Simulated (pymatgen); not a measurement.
# Ca₅Hg₃ seen with X-rays and with neutrons

Ca₅Hg₃ in the tetragonal space group I4/mcm, with a = 8.189 Å and c = 14.701 Å. Both patterns were computed from this one structure by kinematic theory, for Co Kα radiation (1.7903 Å) and neutrons of 1.5402 Å (nuclear scattering alone). The axis Q = 4π sin θ/λ doesn’t depend on the wavelength, so lines of the same planes stand at the same place.

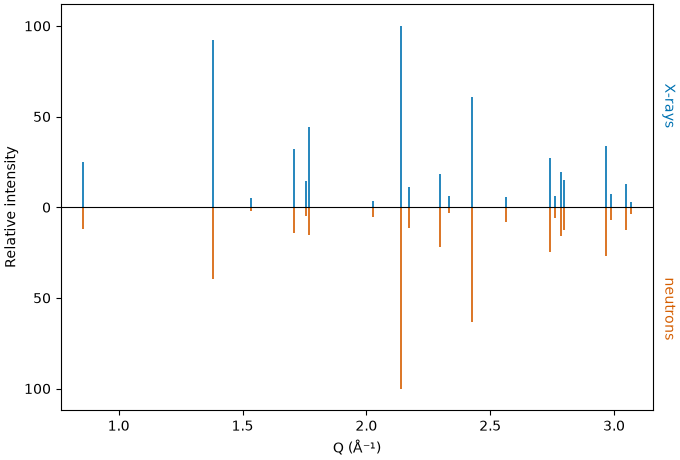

(213), at d = 2.933 Å, is the strongest line with both in the range shown. (112) goes from 92 % with X-rays to 40 % with neutrons. X-rays scatter from electrons, so Hg with 80 of them outweighs Ca with 20, and the atoms' scattering falls off towards high Q. Neutrons scatter from nuclei, without such a fall-off, and with scattering lengths that have nothing to do with the number of electrons: 12.7 fm for Hg and 4.7 fm for Ca. The X-ray pattern was computed with B factors of 0.3 to 0.8 Å², the neutron pattern with B factors of 0.7 to 1.2 Å². Both patterns are scaled to their strongest line in the range shown; lines under about 2 % are missing.

What the underlying runs cost (pymatgen, Ca5Hg3), all on 1 thread of Arm Neoverse N1, shared host:

| run | wall time |
| --- | --- |
| X-ray powder pattern | 2.7 s |
| neutron powder pattern | 2.6 s |
